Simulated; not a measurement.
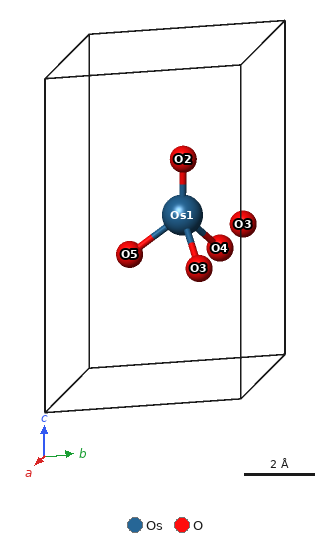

The structure as given in the input (ball-and-stick view of the cell of the calculation, with the vacuum cut short, seen slightly off an axis; bonded neighbours outside the cell are drawn too; atoms are numbered from 1 in the order of the input). An atom can appear more than once, as a periodic image. Near neighbours in the periodic cell (some may lie outside the picture): Os has 4 O at 1.67 to 2.02 Å; O has 1 Os at 1.67 to 2.02 Å.

# Single-point calculation, with input and output: OsO4

- system: OsO4 (molecule in a box, 5 atoms in the cell)
- method: DFT PBE+D3(BJ), scalar-relativistic, plane waves, PAW, no spin polarisation

The structure derives from an entry of the Crystallography Open Database. It belongs to a series of runs on one base structure; here: the molecular layer at its places in the relaxed adsorbed structure. Figures and captions count atoms from 1; the log counts them from 0 in places.

### What the program printed
```
Engine: dft, x86_64-unknown-linux-gnu
Pseudopotentials: kind: paw
Pseudopotential: Os, paw, valence charge 16, recommended cutoff 420 eV (normal), Os.paw
Pseudopotential: O, paw, valence charge 6, recommended cutoff 420 eV (normal), O.paw
Functional definition: PBE
  parameter kappa = 0.804
  parameter beta = 0.06672455060314922
  exchange = pbe_x(kappa = kappa, mu = beta*pi^2/3)
  correlation = pbe_c(beta = beta)
Crystal: 5 atoms, lattice volume = 799.134 Å³
Basis set: ecut = 420 eV, 15519 PW (Γ), exchange–correlation on 80×80×360 points (8 copies of the dense FFT grid, shifted against one another)
Bands: 25, of which v1, the nominal top of the filled ones, is band 20 counted from 1 (19 counted from 0)
Symmetry: 1 space group operations
Space group: P1 (ITA 1), of the structure as read, at distance tolerance 9.3e-5 Å
k-points: 5 of 9 (time reversal used)
Non-local potential: Os, projectors of the file, l = 0: 3, l = 1: 2, l = 2: 2, l = 3: 1
Non-local potential: O, projectors of the file, l = 0: 2, l = 1: 2, l = 2: 1
PAW form: soft (Blöchl's): semilocal exchange-correlation on the pseudo side does not see the compensation charge
PAW one-centre angular grid: Os, 590 points (default); XC on 64 Gauss nodes
PAW one-centre angular grid: O, 110 points (default); XC on 64 Gauss nodes
Initial density: superposition of atomic densities (neutral atoms: chi_scale 0, normalization atom), corrected by the library's trained network
Initial wavefunctions: pseudopotential atomic-orbital guess
Functional: x = pbe(κ = 0.804, μ = 0.2195149727645171), c = pbe(β = 0.06672455060314922)
SCF iter   1: F=—  HF=-13643.796923 eV  |F-HF|=—  |Δ(HF+E_count)|=         —  Δρ=7.50e-3  dr2=6.57e-1  ethr=1.77e-3  p=0.418 e·Å  D=9.46e-2 V/Å  ΔV_dip=-2.47 eV  dr2_dipole=5.56e-2  V_vac-E_F(+/−)=5.85/8.31 eV  ⟨swp⟩=6.0  Hψ=576  notcnv=0
efield: sawtooth ramp at fractional position 0.1191 (placed from the atoms, in the widest stretch of the axis that holds none; the zero of the levels goes with the place), width 0.0400; the density the first Hamiltonian is built on has a dipole p = 0.418 e·Å; the dipole correction subtracts the counter field D = 9.46e-2 V/Å, which shifts the + side's vacuum level by -2.47 eV against the − side's; the planar-averaged density in the ramp window peaks in size at 1.5e-6 e/Å³
preconditioner: auto → Resta (q_TF=auto, 1.656 Å⁻¹)  ε∞=2.0  [insulator: Δε(μ)=0.731 eV  Ē_g=7.360 eV  σ=0.050 eV  W_gap=1.00  n_scr=66 (ndim 8)  ℏωp=7.2 eV  f_vac=0.844  D(μ)=0.00/eV (n_scr^D=0)  ε∞_Penn≈2.0  vacuum switching on, ρ_ref=3.9e-3 e/Å³]
SCF iter   2: F=—  HF=-13644.107017 eV  |F-HF|=—  |Δ(HF+E_count)|=   3.10e-1  Δρ=1.83e-2  dr2=4.66e0  ethr=1.64e-3  p=0.194 e·Å  D=4.40e-2 V/Å  ΔV_dip=-1.15 eV  dr2_dipole=2.83e-1  V_vac-E_F(+/−)=7.02/8.16 eV  ⟨swp⟩=3.0  Hψ=275  notcnv=0  defer=5  recentre
SCF iter   3: F=—  HF=-13643.738230 eV  |F-HF|=—  |Δ(HF+E_count)|=   3.69e-1  Δρ=5.20e-3  dr2=3.32e-1  ethr=1.64e-3  p=0.372 e·Å  D=8.43e-2 V/Å  ΔV_dip=-2.20 eV  dr2_dipole=2.95e-2  V_vac-E_F(+/−)=6.06/8.26 eV  ⟨swp⟩=3.0  Hψ=274  notcnv=0  defer=5
SCF iter   4: F=—  HF=-13643.705593 eV  |F-HF|=—  |Δ(HF+E_count)|=   3.26e-2  Δρ=2.88e-3  dr2=6.24e-2  ethr=8.30e-4  p=0.309 e·Å  D=6.99e-2 V/Å  ΔV_dip=-1.82 eV  dr2_dipole=1.79e-7  V_vac-E_F(+/−)=6.35/8.18 eV  ⟨swp⟩=2.0  Hψ=175  notcnv=0  defer=5
SCF iter   5: F=—  HF=-13643.699700 eV  |F-HF|=—  |Δ(HF+E_count)|=   5.89e-3  Δρ=5.21e-4  dr2=1.99e-3  ethr=1.56e-4  p=0.276 e·Å  D=6.25e-2 V/Å  ΔV_dip=-1.63 eV  dr2_dipole=4.10e-5  V_vac-E_F(+/−)=6.49/8.12 eV  ⟨swp⟩=2.0  Hψ=194  notcnv=0  defer=5
SCF iter   6: F=—  HF=-13643.700065 eV  |F-HF|=—  |Δ(HF+E_count)|=   3.65e-4  Δρ=8.74e-4  dr2=7.46e-3  ethr=4.97e-6  p=0.279 e·Å  D=6.32e-2 V/Å  ΔV_dip=-1.65 eV  dr2_dipole=1.26e-5  V_vac-E_F(+/−)=6.47/8.12 eV  ⟨swp⟩=2.2  Hψ=188  notcnv=0  defer=5
SCF iter   7: F=—  HF=-13643.699841 eV  |F-HF|=—  |Δ(HF+E_count)|=   2.24e-4  Δρ=4.61e-4  dr2=1.97e-3  ethr=4.97e-6  p=0.279 e·Å  D=6.33e-2 V/Å  ΔV_dip=-1.65 eV  dr2_dipole=1.35e-5  V_vac-E_F(+/−)=6.48/8.13 eV  ⟨swp⟩=2.0  Hψ=147  notcnv=0  defer=5
SCF iter   8: F=—  HF=-13643.699796 eV  |F-HF|=—  |Δ(HF+E_count)|=   4.47e-5  Δρ=1.59e-4  dr2=2.47e-4  ethr=4.91e-6  p=0.278 e·Å  D=6.30e-2 V/Å  ΔV_dip=-1.64 eV  dr2_dipole=3.15e-6  V_vac-E_F(+/−)=6.48/8.12 eV  ⟨swp⟩=1.0  Hψ=120  notcnv=0  defer=5
SCF iter   9: F=—  HF=-13643.699791 eV  |F-HF|=—  |Δ(HF+E_count)|=   5.06e-6  Δρ=9.57e-5  dr2=8.91e-5  ethr=6.17e-7  p=0.277 e·Å  D=6.28e-2 V/Å  ΔV_dip=-1.64 eV  dr2_dipole=1.21e-6  V_vac-E_F(+/−)=6.48/8.12 eV  ⟨swp⟩=1.0  Hψ=120  notcnv=0  defer=5
SCF iter  10: F=—  HF=-13643.699823 eV  |F-HF|=—  |Δ(HF+E_count)|=   3.15e-5  Δρ=3.17e-5  dr2=8.41e-6  ethr=2.23e-7  p=0.277 e·Å  D=6.27e-2 V/Å  ΔV_dip=-1.63 eV  dr2_dipole=7.57e-7  V_vac-E_F(+/−)=6.49/8.12 eV  ⟨swp⟩=1.0  Hψ=123  notcnv=0  defer=5
SCF iter  11: F=—  HF=-13643.699822 eV  |F-HF|=—  |Δ(HF+E_count)|=   2.12e-7  Δρ=6.56e-6  dr2=2.19e-7  ethr=2.10e-8  p=0.276 e·Å  D=6.25e-2 V/Å  ΔV_dip=-1.63 eV  dr2_dipole=4.36e-11  V_vac-E_F(+/−)=6.49/8.12 eV  ⟨swp⟩=2.0  Hψ=176  notcnv=0  defer=5
SCF iter  12: F=—  HF=-13643.699823 eV  |F-HF|=—  |Δ(HF+E_count)|=   3.59e-7  Δρ=3.95e-6  dr2=1.89e-7  ethr=2.50e-10  p=0.276 e·Å  D=6.25e-2 V/Å  ΔV_dip=-1.63 eV  dr2_dipole=7.59e-9  V_vac-E_F(+/−)=6.49/8.12 eV  ⟨swp⟩=9.8  Hψ=499  notcnv=0
SCF iter  13: F=-13643.699823 eV  HF=-13643.699823 eV  |F-HF|=1.70e-9  |Δ(HF+E_count)|=   1.43e-7  Δρ=9.33e-7  dr2=7.64e-9  ethr=2.50e-10  p=0.276 e·Å  D=6.25e-2 V/Å  ΔV_dip=-1.63 eV  dr2_dipole=4.39e-11  V_vac-E_F(+/−)=6.49/8.12 eV  ⟨swp⟩=2.4  Hψ=427  notcnv=0
SCF 1 converged in 13 iterations: F = -13643.699823 eV  dr2 = 7.64e-9
  greatest PAW one-centre occupation: 1.000 electrons in one spin orbital (limit 2), on the Os atom at site 0 (counted from 0), in its partial waves of l = 0
```

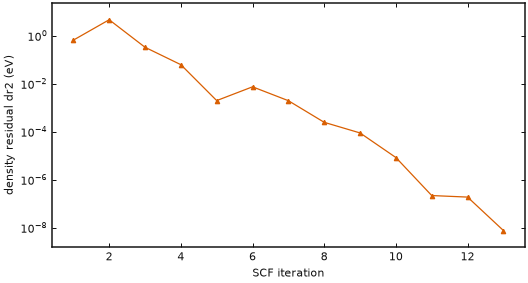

Convergence of the self-consistent field: density residual dr2 against the SCF iteration. The residual falls unevenly and jumps up by a factor of two or more 2 times on the way down.

```
SCF converged after 13 iterations
Free energy (F): -13643.699823 eV
Harris-Foulkes:  -13643.699823 eV  (|F-HF|=1.70e-9)
Internal energy: -13643.699823 eV  (E = F + TS)
E sigma→0 (E₀):  -13643.699823 eV
Fermi energy:    -6.154943 eV
Dipole field:    D = 0.062486 V/Å  (p = 0.275958 e·Å, saw-weighted, corrected)
Work function:   Φ+ = 6.4880 eV   Φ− = 8.1164 eV
Levels:          The Fermi level and band energies are counted from a zero that moves with the ramp; work functions are not
--- Per-component energies (eV) ---
  E_band       = -917.166129
  E_kinetic    = 1220.148017
  E_local      = -20328.994756  (includes V_loc(G=0)·N_el)
  E_nonlocal   = 190.836144
  E_hartree    = 9490.882315
  E_xc         = -546.127355
  E_vxc        = -639.033643  (∫ρ·V_xc dr)
  E_paw        = -9636.739976  (= ΣΔE_a)
  E_vpaw       = -343.214956  (= ΣTr[D̂ρ^β])
  E_aug_tail   = 0.009104  (compensation charges beyond the density's cutoff)
  E_efield     = 0.008622  (sawtooth field / dipole correction)
  E_vefield    = 1.318167  (∫n·V_field dr)
  E_ewald      = 5966.461740
  E_disp       = -0.183677  (pairwise vdW)
  E_smearing   = -0.000000  (= −TS)
  E_closure    = -0.000000  (closes the sum)
  Σ components = -13643.699823   (vs F -13643.699823, Δ=0.00e0)
--- Forces (eV/Å), atoms counted from 1 ---
  atom   1  Os     0.57836583     0.34476717   -17.70606344
  atom   2  O     -0.05974308    -0.03584672     1.62003243
  atom   3  O     -2.70657382    -1.56819584     5.34027272
  atom   4  O      2.50920626    -1.82529965     5.37280573
  atom   5  O     -0.32125713     3.08458129     5.37293532
  max |Σ_I F_I| component: 1.72e-5 eV/Å
--- Band table (eV; the first three rows and the last of 5) ---
  k-point 0: bands = ["-94.5132", "-54.1843", "-53.6705", "-53.6652", "-25.0441", "-22.7885", "-22.5189", "-22.4038", "-11.9625", "-11.6562", "-11.6415", "-9.8432", "-9.7917", "-9.5009", "-8.6020", "-8.5827", "-8.3228", "-6.6396", "-6.5484", "-6.5420", "-5.7604", "-5.6173", "-4.5126", "-3.4054", "-3.1725"]
  k-point 1: bands = ["-94.5132", "-54.1843", "-53.6705", "-53.6652", "-25.0431", "-22.7490", "-22.5546", "-22.4122", "-11.9458", "-11.6908", "-11.6360", "-9.8695", "-9.8143", "-9.3889", "-8.6458", "-8.4855", "-8.1017", "-6.8904", "-6.7688", "-6.5491", "-5.7650", "-5.5675", "-4.4403", "-3.4500", "-3.2605"]
  k-point 2: bands = ["-94.5132", "-54.1843", "-53.6705", "-53.6652", "-25.0432", "-22.7565", "-22.5197", "-22.4398", "-11.9492", "-11.6668", "-11.6510", "-9.9073", "-9.7787", "-9.3845", "-8.6022", "-8.5188", "-8.1348", "-6.8079", "-6.7636", "-6.6349", "-5.6812", "-5.6448", "-4.4403", "-3.5223", "-3.1701"]
  k-point 4: bands = ["-94.5132", "-54.1843", "-53.6705", "-53.6652", "-25.0431", "-22.7491", "-22.5541", "-22.4125", "-11.9458", "-11.6905", "-11.6362", "-9.8701", "-9.8138", "-9.3888", "-8.6454", "-8.4860", "-8.1020", "-6.8900", "-6.7681", "-6.5501", "-5.7641", "-5.5683", "-4.4402", "-3.4516", "-3.2587"]
```

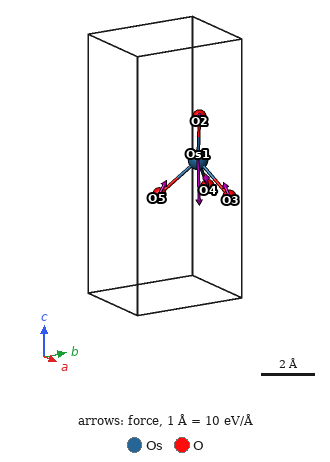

Forces on the atoms as pink arrows (ball-and-stick view of the cell of the calculation, with the vacuum cut short, seen slightly off an axis; atoms are numbered from 1 in the order of the input). The largest act on Os1 (17.72 eV/Å); O4, O5 (6.20 eV/Å); O3 (6.19 eV/Å). The geometry is not a stationary point of this energy.

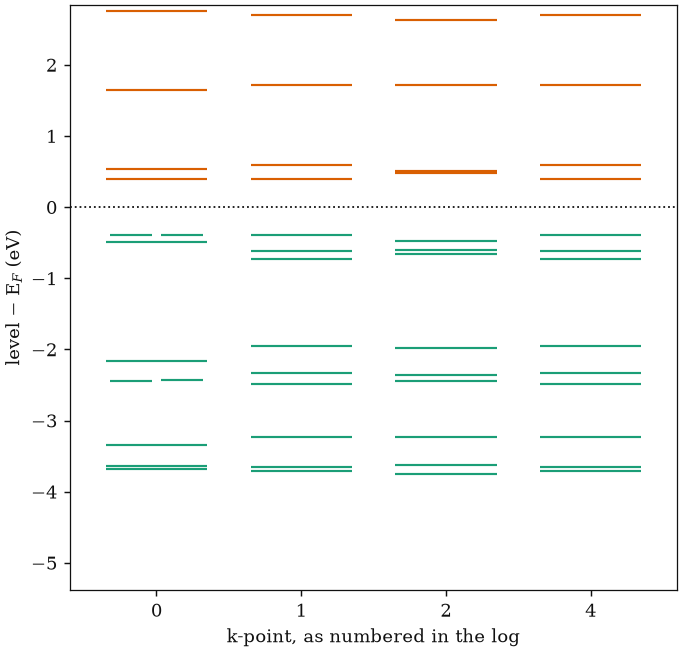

Kohn–Sham levels near the Fermi level (dotted) at the few k-points that the log prints; levels within 0.02 eV of each other stand side by side. Among these points the highest filled and lowest empty levels are 0.78 eV apart, which is the gap on the mesh.

This output came from the following input.

### Input file
```yaml
crystal:
  lattice:
    - [5.9506164682, 0.0, 0.0]
    - [-2.9753082341, 5.1533850297, 0.0]
    - [0.0, 0.0, 26.0594225009]
  atoms:
    - { symbol: Os, position: [-0.1749037673, 0.6624599298, 0.6308749636] }
    - { symbol: O, position: [-0.161088996, 0.6695359506, 0.6950786233] }
    - { symbol: O, position: [0.1333130223, 0.8166842342, 0.5831294425] }
    - { symbol: O, position: [-0.3177464892, 0.8219580711, 0.5834961703] }
    - { symbol: O, position: [-0.3178253041, 0.3602033013, 0.5835030304] }
basis:
  ecutwfc: 420
kpoints:
  mp_grid: { grid: [3, 3, 1] }
hamiltonian:
  xc: pbe
  dispersion: d3bj
scf:
  occupations: { method: gaussian, width: 0.05 }
output:
  forces: true
  eigenvalues: true
  write_density: true
  volumetric_format: npy
efield:
  axis: 3
  dipole_correction: true
  ramp_width: 0.04
```

Command:
```bash
dft run input.yaml --threads 4 --pin off --max-ram 10240MiB --backend cpu --events-out ev --progress --plain --runs-dir out
```

### Results in brief

```json
{"quantity": "outcome", "value": "converged"}
{"quantity": "electrons treated", "value": "40"}
{"quantity": "free energy", "value": "−13643.6998 eV"}
{"quantity": "Fermi energy", "value": "−6.155 eV"}
{"quantity": "gap on the k-point mesh", "value": "0.78 eV"}
{"quantity": "largest force (length of the vector)", "value": "17.719 eV/Å"}
{"quantity": "hardware", "value": "4 threads of Intel Xeon (Granite Rapids), 192 GiB of memory available, shared host"}
{"quantity": "wall time", "value": "2.3 s (CPU time 8.4 s)"}
{"quantity": "peak memory", "value": "0.97 GiB"}
```

Spin–orbit coupling is left out, which matters for Os.
